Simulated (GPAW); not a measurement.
# A resonance of the S K edge of GeS (Pnma) against bond length

The cell was scaled uniformly, with the atoms at fixed fractional places, and the S K spectrum of atom 5 (2 Ge at 2.44 Å and 1 Ge at 2.45 Å (distorted pyramidal, site symmetry m) at V × 1) was computed each time (GPAW, PBE, full core hole (charged cell), 16-atom cell with 5.6 Å between holes, 5×5×3 k points, dipole transitions, Gaussian full width 0.9 eV up to 4 eV, rising linearly to 3.5 eV at 25 eV). One of the maxima over 12 eV that can be followed through the series is drawn at random; its energy counts from each run's own zero, the lowest empty level, and is refined by a parabola through three grid points.

| volume | nearest distance R (Å) | maximum (eV) |
| --- | --- | --- |
| V × 0.94 | 2.388 | 19.41 |
| V × 0.97 | 2.413 | ? |
| V × 1 | 2.438 | 18.89 |
| V × 1.03 | 2.462 | 18.66 |
| V × 1.06 | 2.485 | 18.44 |

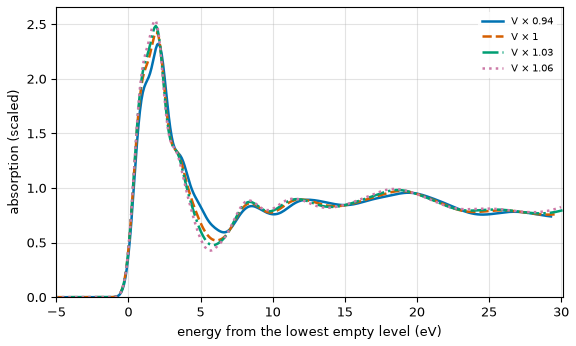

The spectra of the runs whose value is given.

**Question.** A scattering resonance should follow E = a + b/R². Fit this to the given rows and predict the maximum at V × 0.97.

With x = 1/R²: 0.17536, 0.16824, 0.16498 and 0.16194 Å⁻², mean 0.16763; the mean of E is 18.850 eV. Σ(x − x̄)(E − Ē) = 0.00719 and Σ(x − x̄)² = 9.952e-05, so b = 72.2 eV Å² and a = 18.850 − 72.2 × 0.16763 = 6.74 eV. The line passes the given rows within 0.00 eV. At R = 2.413 Å, x = 0.17175 and E = 19.15 eV. The run gives 19.13 eV: the interpolation misses by +0.02 eV, against a total move of 0.97 eV over the series. The offset a shouldn't be read as the rule's energy origin: the zero itself moves with volume. Over so small a range of R any smooth trend fits this form. The holes are only 5.6 Å apart, so the shape is probably not converged with cell size; no larger cell was run here. The mesh is coarse (0.23 Å⁻¹ between points), so small maxima may be mesh ripples.

Wall times in the study that this comes from, which may hold more runs than are used here (GPAW, PBE, GeS, cutoff 430 eV), all on 4 MPI ranks of Arm Neoverse V2, shared host:

| run | atoms | k-mesh | spectrum's k-mesh | empty bands | core hole | wall time |
| --- | --- | --- | --- | --- | --- | --- |
| SCF | 8 | 3×7×6 | – | – | – | 30 s |
| core-level spectrum | 16 | 3×3×2 | 5×5×3 | 198 | FCH | 6.4 min |
| core-level spectrum | 16 | 3×3×2 | 5×5×3 | 186 | FCH | 5.7 min |
| core-level spectrum | 16 | 3×3×2 | 5×5×3 | 192 | FCH | 5.9 min |
| core-level spectrum | 16 | 3×3×2 | 5×5×3 | 204 | FCH | 6.7 min |
| core-level spectrum | 16 | 3×3×2 | 5×5×3 | 209 | FCH | 7.6 min |

[Hosts, paths, dates, database ids (printed as entryN), source tags and the programs' standing remarks are cut or masked in the printed files.]

[Lists of maxima count a maximum above −3 eV only where it reaches 4 % of the highest in the window and stands out from its surroundings by 2 % of it (1.5 % where it reaches 55 %); shoulders and weaker maxima are passed over, and of the rest the first, up to two pre-edge ones and the few strongest are named.]
